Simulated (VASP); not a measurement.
## The (1 0 0) face of HfPt3 in VASP

Aim: model the (1 0 0) face of HfPt3 by a slab and find how far its highest filled level lies below the vacuum. The start is a computed cell from the Materials Project.

Method: PBE; plane waves and PAW (Hf, Pt), in VASP 6.6.1.

## (1) Starting point

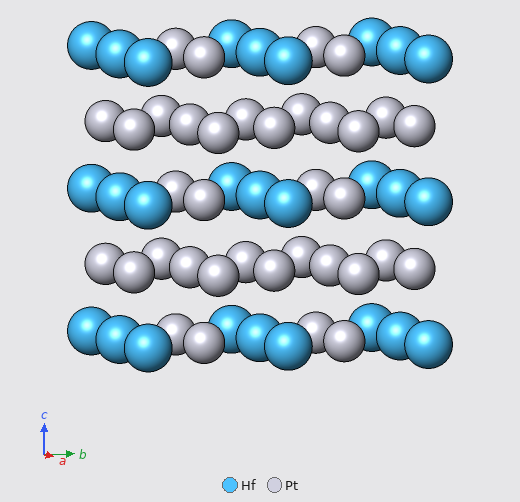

Start, viewed from the side, with the c axis up; hafnium blue, platinum light grey. 2×2×1 cells are drawn. Some periodic images of atoms are drawn too.

The cell holds 10 atoms: 3 Hf and 7 Pt. Its edges and angles: a = 4.002 Å, b = 4.002 Å, c = 23.005 Å, α = 90.0°, β = 90.0°, γ = 90.0°. It derives from HfPt3. the (1 0 0) slab of HfPt3, cut from the database cell. Vacuum lies along c.

## (2) Relaxing the slab

The free atoms relax, while those held by selective dynamics keep their cut positions.

Contents of INCAR:

```
SYSTEM = Hf3Pt7
PREC = Normal
ENCUT = 300
EDIFF = 1E-05
NELM = 120
ISMEAR = 1
SIGMA = 0.1
LREAL = .FALSE.
ALGO = Fast
GGA = PE
NBANDS = 51
LORBIT = 11
LWAVE = .FALSE.
LCHARG = .FALSE.
KPAR = 2
IBRION = 2
NSW = 40
ISIF = 2
EDIFFG = -0.03
POTIM = 0.4
MAXMIX = 40
IDIPOL = 3
LDIPOL = .TRUE.
DIPOL = 0.5 0.5 0.5
```

Contents of POSCAR:

```
Hf3Pt7
1.0
    4.0024500600      0.0000000000      0.0000000000
    0.0000000000      4.0024500600      0.0000000000
    0.0000000000      0.0000000000     23.0049001200
Hf Pt
3 7
Selective dynamics
Direct
    0.0000000000      0.0000000000      0.3260175000  F F F
    0.0000000000      0.0000000000      0.5000000000  T T T
    0.0000000000      0.0000000000      0.6739825000  T T T
    0.5000000000      0.5000000000      0.3260175000  F F F
    0.5000000000      0.0000000000      0.4130087500  F F F
    0.0000000000      0.5000000000      0.4130087500  F F F
    0.5000000000      0.5000000000      0.5000000000  T T T
    0.5000000000      0.0000000000      0.5869912500  T T T
    0.0000000000      0.5000000000      0.5869912500  T T T
    0.5000000000      0.5000000000      0.6739825000  T T T
```

Contents of KPOINTS:

```
Automatic mesh
0
Gamma
5 5 1
0 0 0
```

Potentials, in the order of the species: Hf and Pt (PBE family, release 64).

Run with:

```sh
$ mpirun -np 2 vasp_std
```

Then come: potential and states of the slab; the slab in a field, field -0.1; the slab in a field, field 0.1; the slab in a field, field 0.2; side by side; putting the energies together.

Q: Predict the work function of the clean slab.

The work function is 4.52 eV at the upper face and 4.61 eV at the lower, which was held as cut. The slab's composition differs from the bulk's (HfPt3). The atom that ends on top (Hf) moved outwards by 0.07 Å.

```
work function of the clean slab                  : 4.52 eV
polarisability per area of the slab or monolayer : 0.934 Å
```

Spin-orbit coupling is left out, which matters for the heavy elements here. The cell in the plane was kept as given and was not relaxed here.

Measured cost of this study's runs, whether or not they are used above (VASP, PBE, Hf3Pt7, 10 atoms, k-mesh 5×5×1, cutoff 300 eV), all on 2 MPI ranks of AMD EPYC 9R14 (Zen 4), shared host:

| run | runs | wall time |
| --- | --- | --- |
| relaxation of atoms | 1 | 69 s |
| SCF and DOS | 1 | 26 s |
| SCF | 3 | 24 to 25 s each |

[Lines on the potential files, build, host, timing and source positions are cut from VASP's logs without a mark.]

[Logs are printed without paths, hosts, clocks, repeated set-up lines and the standing remarks that a program may print on its own settings, such as how far it seeks lower states.]

[Hosts, paths, dates, database ids (printed as entryN), source tags and the programs' standing remarks are cut or masked in the printed files.]

[Runs that stopped without an error message from VASP are left out.]

[In band tables of VASP the shares of atoms and orbitals are scaled to a sum of 1 inside the atoms' spheres.]
